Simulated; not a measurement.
# Run report: CH$_{7}$InOSSi, molecular dynamics

CH$_{7}$InOSSi, SMILES C[Si](O)(S)[InH2], computed with RKS revPBE/def2-SVP.

The geometry comes from this level: PBE0-D4/def2-TZVP. Figures and captions count atoms from 1; the log counts them from 0 in places.

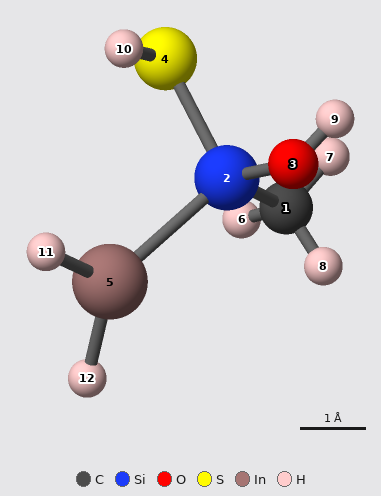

The input geometry (ball-and-stick view, seen at a tilt; atoms are numbered from 1 in the order of the input). Sticks mark near contacts.

Summary

```csv
quantity,value
outcome,finished
mean temperature over the second half,293 K
trajectory,"20 steps, 10 fs"
ensemble,nvt_langevin
temperature in the input,500 K
time step,0.5 fs
potential energy (last step),−27074.6870 eV
SCF solution under orbital rotations (last step),stable
largest force (length of the vector) (last step),2.649 eV/Å
dipole moment (last step),1.71 D
hardware,"4 threads of Arm Neoverse V1, 23 GiB of memory available, shared host"
wall time,33 s (CPU time 2.1 min)
peak memory,0.53 GiB
```

Notes

So short a trajectory is not equilibrated. The logged temperature at the start can lie below the typed one, since it is counted over all degrees of freedom. The temperature stays far from the 500 K of the thermostat over the second half: the run isn't equilibrated.

Input
```yaml
crystal:
  periodic: [false, false, false]
  atoms:
    - {symbol: C, position_ang: [-0.899348, 0.058420, 1.584239]}
    - {symbol: Si, position_ang: [0.011168, -0.350965, 0.004692]}
    - {symbol: O, position_ang: [1.126612, -1.551274, 0.241605]}
    - {symbol: S, position_ang: [-1.580491, -1.003242, -1.302165]}
    - {symbol: In, position_ang: [1.263327, 1.564464, -1.167389]}
    - {symbol: H, position_ang: [-1.602203, 0.879961, 1.426070]}
    - {symbol: H, position_ang: [-1.462221, -0.805508, 1.950055]}
    - {symbol: H, position_ang: [-0.191489, 0.359921, 2.359921]}
    - {symbol: H, position_ang: [0.791002, -2.406920, 0.521507]}
    - {symbol: H, position_ang: [-0.789455, -1.192395, -2.371416]}
    - {symbol: H, position_ang: [1.978902, 1.276659, -2.717487]}
    - {symbol: H, position_ang: [1.354207, 3.170868, -0.529623]}
basis:
  gaussian: {orbitals: def2-SVP}
hamiltonian: {xc: {name: revPBE}}
md: {timestep: 0.5 fs, n_steps: 20, ensemble: nvt_langevin, temperature: 500, initial_velocities: maxwell_boltzmann, friction: 0.01, seed: 872}
```

Launched with:
```bash
dft run in.yaml --threads 4 --pin off --events-out ev --progress --plain --max-ram 10444MiB
```

Output
```
Functional definition: revPBE
  name "revPBE"
  cite "Zhang & Yang, Phys. Rev. Lett. 80, 890 (1998) doi:10.1103/PhysRevLett.80.890"
  cite "Perdew, Burke & Ernzerhof, Phys. Rev. Lett. 77, 3865 (1996) doi:10.1103/PhysRevLett.77.3865"
  parameter kappa = 1.245
  parameter beta = 0.06672455060314922
  exchange = pbe_x(kappa = kappa, mu = beta*pi^2/3)
  correlation = pbe_c(beta = beta)
1424 factors; their error is unknown
mean field evaluation 1: about -27063.5832 eV, gradient 7.3e1 eV
mean field evaluation 2: about -26984.8064 eV, gradient 1.6e2 eV
mean field evaluation 4: about -27074.5881 eV, gradient 1.1e1 eV
mean field evaluation 8: about -27075.0098 eV, gradient 1.0e-1 eV
mean field evaluation 16: about -27074.9422 eV, gradient 9.3e-4 eV
mean field -27074.94219482 eV, -994.9857736046 hartree, gradient 1.5e-5 eV, S^2 0.000000; 0 other end points of the search recorded, 0 dependent functions left out
the calculation of the forces begins
reference -27074.94226034 eV, -994.9857760126 hartree; 36, 36 occupied and 89, 89 virtual orbitals, 1424 factors
md step     0: t =     0.00 fs  T =   458.3 K  F+E_penalty+E_count = -27074.94219482 eV  E_kin = 0.710930 eV  (30 SCF iters)
these checks for a lower state are left out or cut short: starts, cluster_reference, orbital_swaps, neighbouring_geometries, increment
1424 factors; their error is unknown
mean field -27074.93739134 eV, -994.9855970799 hartree, gradient 1.5e-5 eV, S^2 0.000000; 0 other end points of the search recorded, 0 dependent functions left out
[... from here on the field's lines of each further geometry are left out, up to the last ...]
md step     1: t =     0.50 fs  T =   442.3 K  F+E_penalty+E_count = -27074.93739134 eV  E_kin = 0.686121 eV  (29 SCF iters)
md step     2: t =     1.00 fs  T =   445.9 K  F+E_penalty+E_count = -27074.92187723 eV  E_kin = 0.691655 eV  (29 SCF iters)
md step     3: t =     1.50 fs  T =   416.3 K  F+E_penalty+E_count = -27074.90094620 eV  E_kin = 0.645715 eV  (29 SCF iters)
md step     4: t =     2.00 fs  T =   421.2 K  F+E_penalty+E_count = -27074.88284054 eV  E_kin = 0.653400 eV  (29 SCF iters)
md step     5: t =     2.50 fs  T =   407.5 K  F+E_penalty+E_count = -27074.87303303 eV  E_kin = 0.632097 eV  (31 SCF iters)
md step     6: t =     3.00 fs  T =   373.4 K  F+E_penalty+E_count = -27074.87156236 eV  E_kin = 0.579200 eV  (31 SCF iters)
md step     7: t =     3.50 fs  T =   377.9 K  F+E_penalty+E_count = -27074.86702499 eV  E_kin = 0.586129 eV  (31 SCF iters)
md step     8: t =     4.00 fs  T =   355.6 K  F+E_penalty+E_count = -27074.85062294 eV  E_kin = 0.551568 eV  (31 SCF iters)
md step     9: t =     4.50 fs  T =   348.2 K  F+E_penalty+E_count = -27074.82207082 eV  E_kin = 0.540124 eV  (31 SCF iters)
md step    10: t =     5.00 fs  T =   336.1 K  F+E_penalty+E_count = -27074.78908431 eV  E_kin = 0.521305 eV  (31 SCF iters)
md step    11: t =     5.50 fs  T =   305.3 K  F+E_penalty+E_count = -27074.75956725 eV  E_kin = 0.473494 eV  (31 SCF iters)
md step    12: t =     6.00 fs  T =   282.3 K  F+E_penalty+E_count = -27074.73766843 eV  E_kin = 0.437957 eV  (30 SCF iters)
md step    13: t =     6.50 fs  T =   294.8 K  F+E_penalty+E_count = -27074.72568875 eV  E_kin = 0.457221 eV  (30 SCF iters)
md step    14: t =     7.00 fs  T =   303.4 K  F+E_penalty+E_count = -27074.72318775 eV  E_kin = 0.470651 eV  (31 SCF iters)
md step    15: t =     7.50 fs  T =   294.3 K  F+E_penalty+E_count = -27074.72592726 eV  E_kin = 0.456558 eV  (29 SCF iters)
md step    16: t =     8.00 fs  T =   291.0 K  F+E_penalty+E_count = -27074.72788769 eV  E_kin = 0.451339 eV  (30 SCF iters)
md step    17: t =     8.50 fs  T =   283.9 K  F+E_penalty+E_count = -27074.72493331 eV  E_kin = 0.440424 eV  (30 SCF iters)
md step    18: t =     9.00 fs  T =   282.2 K  F+E_penalty+E_count = -27074.71379654 eV  E_kin = 0.437754 eV  (30 SCF iters)
md step    19: t =     9.50 fs  T =   285.6 K  F+E_penalty+E_count = -27074.69788853 eV  E_kin = 0.442993 eV  (30 SCF iters)
the calculation of the forces begins
reference -27074.68703082 eV, -994.9763965005 hartree; 36, 36 occupied and 89, 89 virtual orbitals, 1424 factors
1424 factors; their error is unknown
mean field evaluation 192: about -27074.7552 eV, gradient 1.1e-1 eV
mean field -27074.68696526 eV, -994.9763940912 hartree, gradient 1.7e-5 eV, S^2 0.000000; 1 other end points of the search recorded, 0 dependent functions left out
the calculation of the forces begins
reference -27074.68703082 eV, -994.9763965005 hartree; 36, 36 occupied and 89, 89 virtual orbitals, 1424 factors
md step    20: t =    10.00 fs  T =   261.9 K  F+E_penalty+E_count = -27074.68696526 eV  E_kin = 0.406220 eV  (30 SCF iters)
```

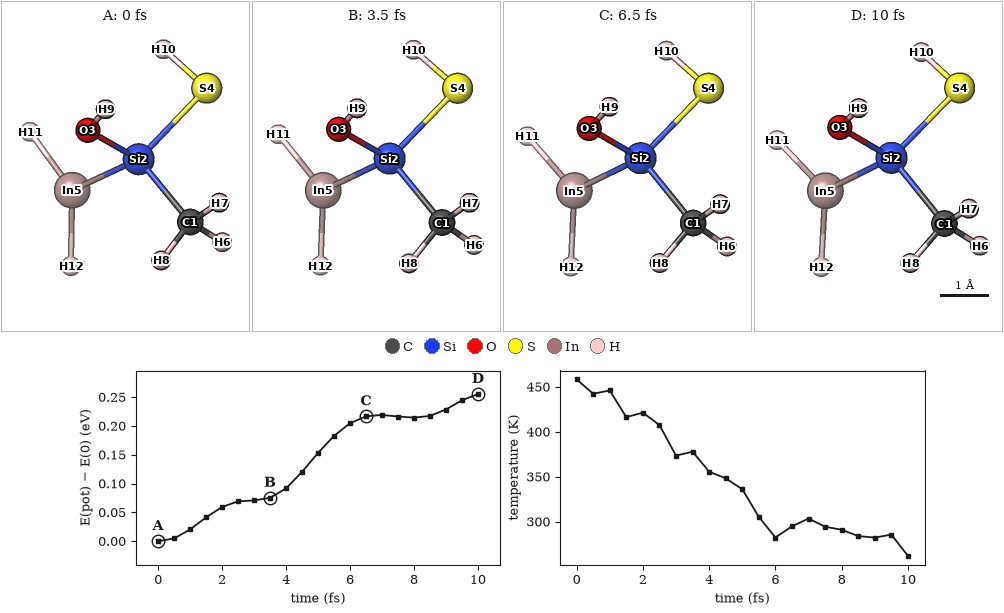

Frames of the molecular dynamics (ball-and-stick, seen at a tilt) above the curves, on which the letters mark them. The trajectory kept here has 21 frames over 10 fs. The temperature starts at 458 K, ranges from 262 to 458 K and averages 293 K over the second half. The potential energy ends 0.255 eV above its first value. After an unweighted best fit of the last frame on the first, the root-mean-square displacement is 0.14 Å, and H8 has moved furthest (0.27 Å).

```
Total energy: -27074.68703082 eV, -994.9763965005 hartree
Atom 0 at    -0.931517     0.118700     1.551026 Å, force     0.632522     0.522755    -0.209561 eV/Å
Atom 1 at     0.000896    -0.332938    -0.067204 Å, force     0.179523    -0.892295     1.126934 eV/Å
Atom 2 at     1.131064    -1.614181     0.181219 Å, force     0.657029     2.488910    -0.623731 eV/Å
Atom 3 at    -1.582960    -1.020856    -1.289122 Å, force    -1.369866    -0.133405    -0.019789 eV/Å
Atom 4 at     1.270334     1.562800    -1.131229 Å, force     0.793175     0.950228    -1.014462 eV/Å
Atom 5 at    -1.689935     0.924343     1.491586 Å, force    -0.185664    -0.114135    -0.453533 eV/Å
Atom 6 at    -1.389337    -0.760380     2.040666 Å, force     0.142769    -0.058888     0.202216 eV/Å
Atom 7 at    -0.138386     0.599727     2.161188 Å, force    -0.004273    -0.409142     0.507584 eV/Å
Atom 8 at     0.767427    -2.430205     0.465938 Å, force    -0.880377    -1.760385     0.625043 eV/Å
Atom 9 at    -0.904958    -1.027321    -2.428481 Å, force     0.499366    -0.138513    -0.887128 eV/Å
Atom 10 at     2.096928     1.600112    -2.776703 Å, force    -0.352962    -0.284426     0.573105 eV/Å
Atom 11 at     1.423158     3.233947    -0.543463 Å, force    -0.111240    -0.170704     0.173322 eV/Å
Dipole moment:    -0.131302    -0.223462     0.244568 e Å
```

Trajectory as extended XYZ (Å, eV, eV/Å), 8 of the 21 frames kept, from step=0 to step=20
```
12
Properties=species:S:1:pos:R:3:forces:R:3 step=0 time_fs=0.0 energy=-27074.94219 temperature=458.3
C    -0.8993    0.0584    1.5842    0.0101   0.0202  -0.0621
Si    0.0112   -0.3510    0.0047   -0.3068   0.6800  -0.1386
O     1.1266   -1.5513    0.2416    1.1700  -0.2841  -0.0528
S    -1.5805   -1.0032   -1.3022   -0.7435  -0.0600  -0.0163
In    1.2633    1.5645   -1.1674   -0.0009  -0.0391   0.0599
H    -1.6022    0.8800    1.4261   -0.3756   0.4286  -0.0464
H    -1.4622   -0.8055    1.9501   -0.2951  -0.4346   0.2117
H    -0.1915    0.3599    2.3599    0.3564   0.1563   0.4176
H     0.7910   -2.4069    0.5215   -0.2381  -0.6382   0.2269
H    -0.7895   -1.1924   -2.3714    0.2775  -0.0945  -0.4129
H     1.9789    1.2767   -2.7175    0.1310  -0.0511  -0.2937
H     1.3542    3.1709   -0.5296    0.0151   0.3164   0.1067
12
Properties=species:S:1:pos:R:3:forces:R:3 step=3 time_fs=1.5 energy=-27074.90095 temperature=416.3
C    -0.9074    0.0640    1.5810    1.1460   0.2937   0.3502
Si    0.0094   -0.3495   -0.0084   -0.1666   0.4787   0.1325
O     1.1264   -1.5626    0.2314    1.4107   1.1638  -0.4479
S    -1.5797   -1.0058   -1.2972   -0.4641  -0.1574  -0.6229
In    1.2646    1.5639   -1.1624    0.1508  -0.0719  -0.2857
H    -1.5959    0.8886    1.4442   -0.6963   0.6046  -0.2021
H    -1.4520   -0.8092    1.9457   -0.2547  -0.4083   0.3905
H    -0.1580    0.4274    2.3370   -0.3285  -0.3925  -0.1399
H     0.7906   -2.3963    0.5000   -0.7071  -1.8142   0.5985
H    -0.7855   -1.1529   -2.4011   -0.1007  -0.0383   0.0749
H     1.9958    1.3412   -2.7460    0.0002  -0.0650  -0.0344
H     1.3697    3.1664   -0.5390    0.0102   0.4067   0.1862
12
Properties=species:S:1:pos:R:3:forces:R:3 step=6 time_fs=3.0 energy=-27074.87156 temperature=373.4
C    -0.9125    0.0714    1.5784    1.1245   0.6485   0.3730
Si    0.0079   -0.3466   -0.0211   -0.0815   0.2209   0.3982
O     1.1264   -1.5726    0.2225    1.0314   0.8613  -0.2933
S    -1.5789   -1.0085   -1.2931   -0.2031  -0.2042  -1.2158
In    1.2655    1.5634   -1.1566    0.3273   0.0341  -0.6020
H    -1.6039    0.9144    1.4596   -0.4802   0.1542  -0.2299
H    -1.4472   -0.8190    1.9497   -0.0212  -0.0332   0.3728
H    -0.1360    0.4831    2.3025   -0.5931  -0.7249  -0.2183
H     0.7807   -2.4134    0.4940   -0.5145  -1.2208   0.4074
H    -0.7808   -1.1199   -2.4316   -0.4511  -0.0192   0.5583
H     2.0168    1.4001   -2.7729   -0.1349  -0.0910   0.2338
H     1.3832    3.1737   -0.5479   -0.0037   0.3743   0.2158
12
Properties=species:S:1:pos:R:3:forces:R:3 step=9 time_fs=4.5 energy=-27074.82207 temperature=348.2
C    -0.9145    0.0788    1.5741    0.5031   1.0187   0.1758
Si    0.0068   -0.3432   -0.0327   -0.0274  -0.0664   0.6265
O     1.1283   -1.5807    0.2142    0.1296  -0.8287   0.2964
S    -1.5778   -1.0113   -1.2893   -0.1657  -0.1994  -1.5063
In    1.2662    1.5631   -1.1507    0.5061   0.2823  -0.8314
H    -1.6271    0.9379    1.4710   -0.0292  -0.4586  -0.2379
H    -1.4463   -0.8219    1.9585    0.2141   0.2787   0.3047
H    -0.1295    0.5248    2.2616   -0.5212  -0.8179  -0.0008
H     0.7573   -2.4571    0.4977    0.2432   0.7528  -0.2269
H    -0.7888   -1.0915   -2.4505   -0.5718  -0.0445   0.7485
H     2.0386    1.4487   -2.7952   -0.2529  -0.1205   0.4645
H     1.3940    3.1925   -0.5505   -0.0278   0.2036   0.1870
12
Properties=species:S:1:pos:R:3:forces:R:3 step=11 time_fs=5.5 energy=-27074.75957 temperature=305.3
C    -0.9165    0.0850    1.5710    0.0847   1.1004  -0.0650
Si    0.0062   -0.3411   -0.0396    0.0140  -0.2480   0.7516
O     1.1302   -1.5864    0.2088   -0.2355  -1.2904   0.4791
S    -1.5772   -1.0134   -1.2874   -0.2637  -0.1830  -1.5065
In    1.2668    1.5631   -1.1468    0.6050   0.4439  -0.9481
H    -1.6418    0.9499    1.4757    0.1649  -0.7287  -0.2655
H    -1.4435   -0.8196    1.9662    0.3131   0.4033   0.2731
H    -0.1336    0.5494    2.2306   -0.3071  -0.7696   0.2677
H     0.7457   -2.4762    0.4968    0.5014   1.3939  -0.4337
H    -0.8040   -1.0740   -2.4560   -0.5194  -0.0724   0.6964
H     2.0518    1.4810   -2.8060   -0.3134  -0.1486   0.5781
H     1.4005    3.2045   -0.5518   -0.0442   0.0990   0.1728
12
Properties=species:S:1:pos:R:3:forces:R:3 step=14 time_fs=7.0 energy=-27074.72319 temperature=303.4
C    -0.9212    0.0953    1.5663   -0.2529   0.9612  -0.3622
Si    0.0047   -0.3390   -0.0491    0.0692  -0.4929   0.9075
O     1.1322   -1.5966    0.2001   -0.3336  -0.8504   0.4024
S    -1.5777   -1.0164   -1.2869   -0.5645  -0.1554  -1.1984
In    1.2678    1.5628   -1.1413    0.7199   0.7002  -1.0462
H    -1.6598    0.9565    1.4825    0.2489  -0.8297  -0.3267
H    -1.4356   -0.8091    1.9853    0.3860   0.4637   0.2225
H    -0.1384    0.5758    2.1881    0.0152  -0.6135   0.6237
H     0.7430   -2.4771    0.4905    0.4201   1.1995  -0.3800
H    -0.8354   -1.0526   -2.4514   -0.2632  -0.1129   0.3315
H     2.0701    1.5277   -2.8128   -0.3736  -0.1964   0.6802
H     1.4086    3.2235   -0.5505   -0.0714  -0.0734   0.1458
12
Properties=species:S:1:pos:R:3:forces:R:3 step=17 time_fs=8.5 energy=-27074.72493 temperature=283.9
C    -0.9263    0.1063    1.5599   -0.0009   0.7777  -0.3753
Si    0.0028   -0.3362   -0.0584    0.1299  -0.7013   1.0262
O     1.1323   -1.6066    0.1908    0.1169   0.8135  -0.0872
S    -1.5800   -1.0188   -1.2877   -0.9955  -0.1381  -0.5940
In    1.2687    1.5628   -1.1358    0.7853   0.8603  -1.0716
H    -1.6758    0.9453    1.4910    0.1145  -0.5826  -0.4071
H    -1.4187   -0.7898    2.0071    0.3288   0.2881   0.2179
H    -0.1383    0.5940    2.1654    0.0690  -0.5312   0.6694
H     0.7541   -2.4518    0.4741   -0.2099  -0.2554   0.0978
H    -0.8733   -1.0352   -2.4381    0.1434  -0.1367  -0.3026
H     2.0857    1.5670   -2.8020   -0.3879  -0.2432   0.6760
H     1.4178    3.2320   -0.5474   -0.0937  -0.1512   0.1505
12
Properties=species:S:1:pos:R:3:forces:R:3 step=20 time_fs=10.0 energy=-27074.68697 temperature=261.9
C    -0.9315    0.1187    1.5510    0.6325   0.5228  -0.2096
Si    0.0009   -0.3329   -0.0672    0.1795  -0.8923   1.1269
O     1.1311   -1.6142    0.1812    0.6570   2.4889  -0.6237
S    -1.5830   -1.0209   -1.2891   -1.3699  -0.1334  -0.0198
In    1.2703    1.5628   -1.1312    0.7932   0.9502  -1.0145
H    -1.6899    0.9243    1.4916   -0.1857  -0.1141  -0.4535
H    -1.3893   -0.7604    2.0407    0.1428  -0.0589   0.2022
H    -0.1384    0.5997    2.1612   -0.0043  -0.4091   0.5076
H     0.7674   -2.4302    0.4659   -0.8804  -1.7604   0.6250
H    -0.9050   -1.0273   -2.4285    0.4994  -0.1385  -0.8871
H     2.0969    1.6001   -2.7767   -0.3530  -0.2844   0.5731
H     1.4232    3.2339   -0.5435   -0.1112  -0.1707   0.1733
```
